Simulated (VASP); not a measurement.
# Match the bands to the compounds

CdSe and CdTe in one structure type (F4̄3m), both computed with TB-mBJ and spin–orbit coupling in VASP. They differ in one element alone, Se and Te, which stand in one column of the periodic table. Each panel has its zero at its own valence-band top.

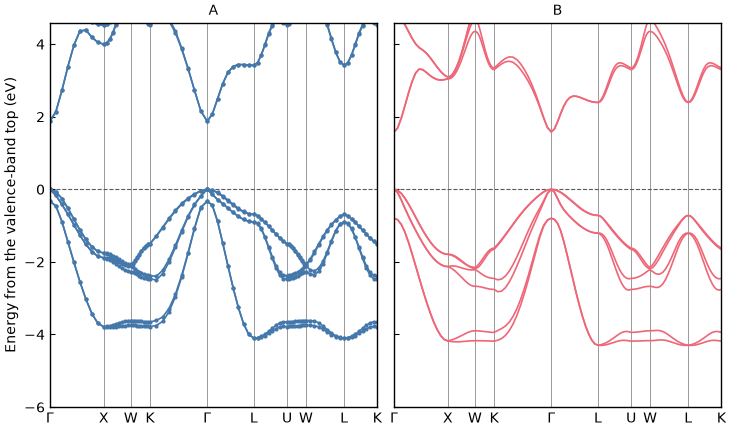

**Which panel shows which compound? The gap falls down the column in these runs.**

A is CdSe and B is CdTe.

```
compound  a (Å)  gap on the path (eV)    kind  valence top  conduction bottom
    CdSe   6.05                  1.87  direct            Γ                  Γ
    CdTe   6.48                  1.58  direct            Γ                  Γ
```

Both gaps are direct on this path. Spin–orbit coupling is included.

Run times and hardware (VASP, SCF and bands, TB-mBJ, spin-orbit, 2 atoms), on shared hosts:

| formula | k-mesh | cutoff | hardware | wall time |
| --- | --- | --- | --- | --- |
| CdSe | 6×6×6 | 350 eV | 4 MPI ranks of Intel Xeon Platinum 8259CL at 2.50GHz (Skylake/Cascade Lake) | 2 min |
| CdTe | 4×4×4 | 400 eV | 4 MPI ranks of Intel Xeon Platinum 8559C (Emerald Rapids) | 2 min |
